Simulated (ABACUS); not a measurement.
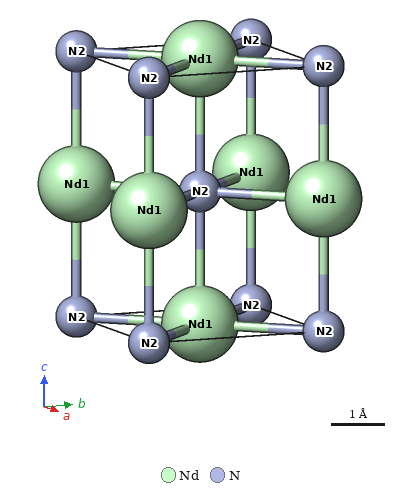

The structure as given in the input (ball-and-stick view of the cell 2 times as large as that of the calculation, set on its symmetry axes, seen slightly off an axis; atoms are numbered from 1 in the order of the input). An atom can appear more than once, as a periodic image.

## Run report: NdN, geometry relaxation (part 1 of 2)

NdN (2 atoms in the cell), computed with Kohn-Sham DFT of a periodic cell, PBE, PseudoDojo NC SR 0.4.1 PBE standard, lanthanides 3+ (f in core), no spin polarisation (ABACUS 3.10.1).

The structure derives from an entry of the Crystallography Open Database. It belongs to a series of runs on one base structure; here: strain_along_c = -0.03.

**The input**
```
INPUT_PARAMETERS
suffix              NdN
calculation         relax
basis_type          pw
pseudo_dir          ./
symmetry            1
dft_functional      pbe
ecutwfc             84
pseudo_rcut         10
nspin               1
nbands              12
ks_solver           dav
smearing_method     fd
smearing_sigma      0.00367493
scf_thr             1e-08
scf_nmax            100
mixing_type         broyden
mixing_beta         0.7
cal_force           1
cal_stress          1
relax_nmax          60
force_thr_ev        0.01
relax_method        cg
out_stru            1
kpar                4
```

**File STRU**
```
ATOMIC_SPECIES
Nd 144.2420 Nd.upf
N 14.0070 N.upf

LATTICE_CONSTANT
1.8897261246

LATTICE_VECTORS
-0.0384900000 2.5275100000 2.5660000000
2.5275100000 -0.0384900000 2.5660000000
2.4890200000 2.4890200000 0.0000000000

ATOMIC_POSITIONS
Direct

Nd
0.0
1
0.5000000000 0.5000000000 0.5000000000 1 1 1

N
0.0
1
0.0000000000 0.0000000000 0.0000000000 1 1 1
```

**File KPT**
```
K_POINTS
0
Gamma
6 6 6 0 0 0
```

Run on 4 threads of AMD EPYC (Zen 3), 192 GiB of memory available, shared host.

Run as:
```bash
OMP_NUM_THREADS=1 mpirun -np 4 abacus > log
```

**Output**
```
ABACUS v3.10.1

               Atomic-orbital Based Ab-initio Computation at UStc

 ------------------------------------------------------------------------------------

 READING GENERAL INFORMATION
                           global_out_dir = OUT.NdN/
                           global_in_card = INPUT
                               pseudo_dir = ./
                              orbital_dir =
                                    DSIZE = 4
                                    GSIZE = 1

 READING UNITCELL INFORMATION
                                    ntype = 2
                  lattice constant (Bohr) = 1.88973
              lattice constant (Angstrom) = 1

 READING ATOM TYPE 1
                               atom label = Nd
                      L=0, number of zeta = 1
                      L=1, number of zeta = 1
                      L=2, number of zeta = 1
             number of atom for this type = 1

 READING ATOM TYPE 2
                               atom label = N
                      L=0, number of zeta = 1
                      L=1, number of zeta = 1
                      L=2, number of zeta = 1
             number of atom for this type = 1

                        TOTAL ATOM NUMBER = 2
DIRECT COORDINATES
    atom                   x                   y                   z     mag                  vx                  vy                  vz
taud_Nd1            0.5000000000        0.5000000000        0.5000000000  0.0000        0.0000000000        0.0000000000        0.0000000000
taud_N1            0.0000000000        0.0000000000        0.0000000000  0.0000        0.0000000000        0.0000000000        0.0000000000

                          Volume (Bohr^3) = 221.191
                             Volume (A^3) = 32.7771

 Lattice vectors: (Cartesian coordinate: in unit of a_0)
             -0.03849            +2.52751              +2.566
             +2.52751            -0.03849              +2.566
             +2.48902            +2.48902                  +0
 Reciprocal vectors: (Cartesian coordinate: in unit of 2 pi/a_0)
            -0.194856           +0.194856           +0.194856
            +0.194856           -0.194856           +0.194856
            +0.200882           +0.200882           -0.194856
 The esolver type has been set to : ksdft_pw

                PAO radial cut off (Bohr) = 10

 Read in pseudopotential file is Nd.upf
                     pseudopotential type = NC
          exchange-correlation functional = PBE
                 nonlocal core correction = 1
                        valence electrons = 11
                                     lmax = 3
                           number of zeta = 4
                     number of projectors = 7
                           L of projector = 0
                           L of projector = 0
                           L of projector = 1
                           L of projector = 1
                           L of projector = 2
                           L of projector = 2
                           L of projector = 3
                PAO radial cut off (Bohr) = 10

 Read in pseudopotential file is N.upf
                     pseudopotential type = NC
          exchange-correlation functional = PBE
                 nonlocal core correction = 1
                        valence electrons = 5
                                     lmax = 1
                           number of zeta = 2
                     number of projectors = 4
                           L of projector = 0
                           L of projector = 0
                           L of projector = 1
                           L of projector = 1
     initial pseudo atomic orbital number = 14

 SETUP THE ELECTRONS NUMBER
            electron number of element Nd = 11
      total electron number of element Nd = 11
             electron number of element N = 5
       total electron number of element N = 5
            AUTOSET number of electrons:  = 16
                           occupied bands = 8
                                   NBANDS = 12
                                   NLOCAL = 18

%%%%%%%%%%%%%%%%%%%%%%%%%%%%%%%%%%%%%%%%%%%%%%%%%%%%%%%%%%%%%%%%%%%%%%%%%%%%%%%%%%%%%%%%%%%%%%%%%%%%%%%%%%
 Warning: the number of valence electrons in pseudopotential > 6 for Nd: [Xe] 4f4 6s2
 Pseudopotentials with additional electrons can yield (more) accurate outcomes, but may be less efficient.
 If you're confident that your chosen pseudopotential is appropriate, you can safely ignore this warning.
%%%%%%%%%%%%%%%%%%%%%%%%%%%%%%%%%%%%%%%%%%%%%%%%%%%%%%%%%%%%%%%%%%%%%%%%%%%%%%%%%%%%%%%%%%%%%%%%%%%%%%%%%%

 SETUP THE PLANE WAVE BASIS
 energy cutoff for charge/potential (unit:Ry) = 336
            fft grid for charge/potential = [ 40, 40, 40 ]
                        fft grid division = [ 1, 1, 1 ]
        big fft grid for charge/potential = [ 40, 40, 40 ]
                                     nbxx = 64000
                                     nrxx = 64000

 SETUP PLANE WAVES FOR CHARGE/POTENTIAL
                    number of plane waves = 22979
                         number of sticks = 1071

 PARALLEL PW FOR CHARGE/POTENTIAL
     PROC   COLUMNS(POT)             PW
        1           1071          22979
 --------------- sum -------------------
        1           1071          22979
                            number of |g| = 2148
                                  max |g| = 30.3883
                                  min |g| = 0

----------- Double Check Mixing Parameters Begin ------------
mixing_type: broyden
mixing_beta: 0.7
mixing_gg0: 1
mixing_gg0_min: 0.1
mixing_ndim: 8
----------- Double Check Mixing Parameters End ------------

 LATTICE VECTORS: (CARTESIAN COORDINATE: IN UNIT OF A0)
             -0.03849            +2.52751              +2.566
             +2.52751            -0.03849              +2.566
             +2.48902            +2.48902                  +0
                       right hand lattice = 1
                                   NORM_A = 3.60196
                                   NORM_B = 3.60196
                                   NORM_C = 3.52001
                           ALPHA (DEGREE) = 60.7499
                           BETA  (DEGREE) = 60.7499
                           GAMMA (DEGREE) = 60.4949

 The lattice vectors have been changed (STRU_SIMPLE.cif)

(for optimal symmetric configuration:)
                             BRAVAIS TYPE = 9
                     BRAVAIS LATTICE NAME = 09. Orthorhombic I (body-centered)
                                    ibrav = 9
                                    IBRAV = 9
                                  BRAVAIS = BODY CENTERED ORTHORHOMBIC CELL
                       LATTICE CONSTANT A = 3.52001
                                B/A RATIO = 1.03093
                                C/A RATIO = 1.45795
Original cell was already a primitive cell.
                        ROTATION MATRICES = 8
              PURE POINT GROUP OPERATIONS = 8
                   SPACE GROUP OPERATIONS = 8
                                       C2 = 3
                                       C3 = 0
                                       C4 = 0
                                       C6 = 0
                                       S1 = 3
                                       S3 = 0
                                       S4 = 0
                                       S6 = 0
                              POINT GROUP = D_2h
                                       C2 = 3
                                       C3 = 0
                                       C4 = 0
                                       C6 = 0
                                       S1 = 3
                                       S3 = 0
                                       S4 = 0
                                       S6 = 0
               POINT GROUP IN SPACE GROUP = D_2h

 SETUP K-POINTS
                                    nspin = 1
                   Input type of k points = Monkhorst-Pack(Gamma)
                                   nkstot = 216
                       right hand lattice = 1
(for reciprocal lattice: )
                             BRAVAIS TYPE = 10
                     BRAVAIS LATTICE NAME = 10. Orthorhombic F (face-centered)
                                    ibrav = 10
                       right hand lattice = 1
(for k-lattice: )
                             BRAVAIS TYPE = 10
                     BRAVAIS LATTICE NAME = 10. Orthorhombic F (face-centered)
                                    ibrav = 10
                       right hand lattice = 1
                        ROTATION MATRICES = 8
                               nkstot_ibz = 46
K-POINTS REDUCTION ACCORDING TO SYMMETRY
     IBZ    DIRECT_X    DIRECT_Y    DIRECT_Z  WEIGHT  ibz2bz
       1  0.00000000  0.00000000  0.00000000  0.0046       0
       2  0.16666667  0.00000000  0.00000000  0.0185       1
       3  0.33333333  0.00000000  0.00000000  0.0185       2
       4  0.50000000  0.00000000  0.00000000  0.0093       3
       5  0.16666667  0.16666667  0.00000000  0.0093       7
       6  0.33333333  0.16666667  0.00000000  0.0185       8
       7  0.50000000  0.16666667  0.00000000  0.0185       9
       8 -0.16666667  0.33333333  0.00000000  0.0185      10
       9 -0.16666667  0.16666667  0.00000000  0.0093      11
      10  0.33333333  0.33333333  0.00000000  0.0093      14
      11  0.50000000  0.33333333  0.00000000  0.0185      15
      12 -0.33333333  0.33333333  0.00000000  0.0093      16
      13  0.50000000  0.50000000  0.00000000  0.0046      21
      14  0.16666667  0.16666667  0.16666667  0.0185      36
      15  0.16666667  0.00000000  0.16666667  0.0185      37
      16  0.33333333  0.00000000  0.16666667  0.0370      38
      17  0.50000000  0.00000000  0.16666667  0.0370      39
      18  0.50000000  0.16666667  0.16666667  0.0370      40
      19  0.33333333  0.16666667  0.16666667  0.0370      41
      20  0.33333333  0.33333333  0.16666667  0.0185      50
      21  0.50000000  0.33333333  0.16666667  0.0370      51
      22 -0.16666667  0.50000000  0.16666667  0.0370      52
      23 -0.16666667  0.33333333  0.16666667  0.0185      53
      24  0.50000000  0.50000000  0.16666667  0.0185      57
      25  0.50000000  0.33333333 -0.16666667  0.0185      58
      26  0.33333333  0.33333333  0.33333333  0.0185      72
      27  0.33333333  0.16666667  0.33333333  0.0370      73
      28  0.33333333  0.00000000  0.33333333  0.0185      74
      29  0.50000000  0.00000000  0.33333333  0.0370      75
      30 -0.33333333  0.33333333  0.33333333  0.0370      76
[... 16 further k points ...]

                               nkstot now = 46
[... K-POINTS DIRECT COORDINATES: 46 rows ...]

           k-point number in this process = 12
       minimum distributed K point number = 11
[... stars of the k points ...]

[... K-POINTS CARTESIAN COORDINATES: 12 rows ...]

[... K-POINTS DIRECT COORDINATES: 12 rows ...]

 SETUP PLANE WAVES FOR WAVE FUNCTIONS
     energy cutoff for wavefunc (unit:Ry) = 84
              fft grid for wave functions = [ 40, 40, 40 ]
                    number of plane waves = 3507
                         number of sticks = 309

 PARALLEL PW FOR WAVE FUNCTIONS
     PROC   COLUMNS(POT)             PW
        1            309           3507
 --------------- sum -------------------
        1            309           3507

 SETUP NONLOCAL PSEUDOPOTENTIALS IN PLANE WAVE BASIS
 Nd non-local projectors:
 projector 1 L=0
 projector 2 L=0
 projector 3 L=1
 projector 4 L=1
 projector 5 L=2
 projector 6 L=2
 projector 7 L=3
 N non-local projectors:
 projector 1 L=0
 projector 2 L=0
 projector 3 L=1
 projector 4 L=1
      TOTAL NUMBER OF NONLOCAL PROJECTORS = 33

 Init Non-Local PseudoPotential table :
 Init Non-Local-Pseudopotential done.

                                     npwx = 2900

 Make real space PAO into reciprocal space.
       max mesh points in Pseudopotential = 1001
     dq(describe PAO in reciprocal space) = 0.01
                                    max q = 1104

 number of pseudo atomic orbitals for Nd is 4
WARNING: norm of atomic wavefunction # 3 of atomic type Nd is 0.999619, renormalized
WARNING: norm of atomic wavefunction # 4 of atomic type Nd is 0.998596, renormalized

 number of pseudo atomic orbitals for N is 2
WARNING: norm of atomic wavefunction # 2 of atomic type N is 0.999999, renormalized

 -------------------------------------------
 STEP OF RELAXATION : 1
 -------------------------------------------
                                 init_chg = atomic

 PW ALGORITHM --------------- ION=   1  ELEC=   1--------------------------------

 Density error is 0.794000741953
                          Error Threshold = 0.01
```
